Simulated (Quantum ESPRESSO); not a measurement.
Consider MgSe (F-43m).

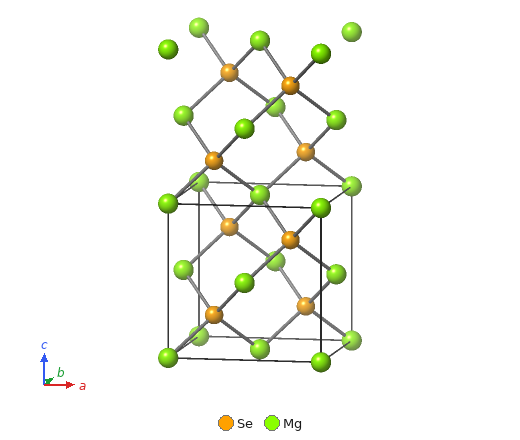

The structure (selenium orange, magnesium green). Bonds to atoms that aren't drawn are left out. 1×1×2 conventional cells are drawn. Some periodic images of atoms are drawn too.

```xyz
2
Lattice="0.0000 2.9689 2.9689 2.9689 0.0000 2.9689 2.9689 2.9689 0.0000" Properties=species:S:1:pos:R:3 pbc="T T T"
Se    4.4534    4.4534    4.4534
Mg    0.0000    0.0000    0.0000
```

Absorber: atom 2, with 4 Se at 2.57 Å (tetrahedral, site symmetry -43m). Method: Quantum ESPRESSO XSpectra, PBEsol, full core hole (charged cell), 8-atom cell with 5.9 Å between holes, 4×4×4 k points, dipole transitions, Lorentzian half width 0.3 eV up to 4 eV, rising linearly to 2.5 eV at 25 eV (counted from xe0, 1.0 eV below the zero used here).

**Question.** Where do the maxima of the Mg K edge fall?

Main maxima up to 24 eV above the zero (height): 2.5 eV (1.58), 3.1 eV (1.49), 4.7 eV (2.18), 7.0 eV (1.01), 11.1 eV (1.02) and 16.5 eV (0.92). A K edge sees empty p states on the absorber. The total-energy difference plus the lowest empty eigenvalue puts the zero at 1311.92 eV. One term is added: -12.99 eV, since the hole is spin-paired here and a spin-polarised one costs that much less in the free atom (computed apart). The photon energy is then 1298.93 eV. The tabulated edge of the element is 1303 eV. The functional and the charged cell's background leave an error in such absolute values: in the free atom PBEsol prices this hole 3.2 eV below PBE (computed apart), and PBE is itself good to a few eV.

The Mg K spectrum (energy from the lowest empty level; intensity scaled to a mean of 1 over the first 20 eV; the points at xe0, where the cut of filled states can leave a spike, are interpolated):

| E (eV) | intensity |
| --- | --- |
| -2.0 | 0.03 |
| -0.5 | 0.06 |
| 1.0 | 0.34 |
| 2.5 | 1.56 |
| 4.0 | 1.84 |
| 5.5 | 1.19 |
| 7.0 | 1.01 |
| 8.5 | 0.94 |
| 10.0 | 0.94 |
| 11.5 | 1.01 |
| 13.0 | 0.94 |
| 14.5 | 0.86 |
| 16.0 | 0.91 |
| 17.5 | 0.90 |
| 19.0 | 0.89 |
| 20.5 | 0.86 |
| 22.0 | 0.85 |
| 23.5 | 0.84 |
| 25.0 | 0.81 |
| 26.5 | 0.82 |
| 28.0 | 0.85 |
| 29.5 | 0.88 |
| 31.0 | 0.89 |

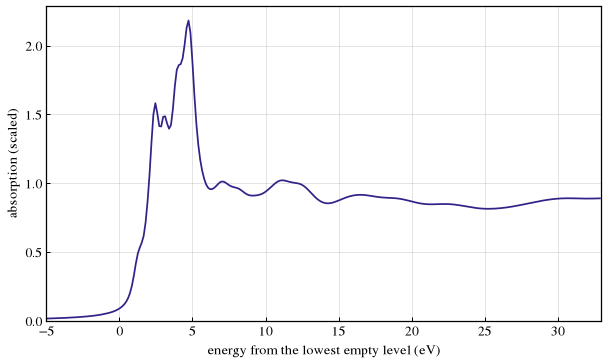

The Mg K edge.

The holes are only 5.9 Å apart, so the shape is probably not converged with cell size; no larger cell was run here. Lifetime broadening is put in by hand, and intensities beyond about 20 eV depend on it and on the partial waves. The structure is a computed Materials Project entry and may be a hypothetical form.

What the underlying runs cost (PBEsol, MgSe, cutoff 40 Ry), on shared hosts:

| program | run | atoms | k-mesh | core hole | hardware | wall time |
| --- | --- | --- | --- | --- | --- | --- |
| Quantum ESPRESSO's pw.x | SCF | 2 | 8×8×8 | – | 4 MPI ranks of Intel Xeon Platinum 8488C (Sapphire Rapids) | 3.7 s |
| Quantum ESPRESSO's pw.x | SCF | 8 | 3×3×3 | FCH | 4 MPI ranks of Intel Xeon Platinum 8488C (Sapphire Rapids) | 9.7 s |
| Quantum ESPRESSO's xspectra.x | a stored spectrum broadened anew | 8 | 4×4×4 | FCH | 1 thread of Intel Xeon Platinum 8488C (Sapphire Rapids) | 1.5 s |

Each time is that of one step. Some steps read the files of earlier runs, which need not all be listed here.

[Banner, clock and machine lines of the logs are left out without a mark of their own.]

[Logs are printed without paths, hosts, clocks, repeated set-up lines and the standing remarks that a program may print on its own settings, such as how far it seeks lower states.]

[Hosts, paths, dates, database ids (printed as entryN), source tags and the programs' standing remarks are cut or masked in the printed files.]

[Lists of maxima count a maximum above −3 eV only where it reaches 4 % of the highest in the window and stands out from its surroundings by 2 % of it (1.5 % where it reaches 55 %); shoulders and weaker maxima are passed over, and of the rest the first, up to two pre-edge ones and the few strongest are named.]

[This study's Quantum ESPRESSO runs used version 7.5.]
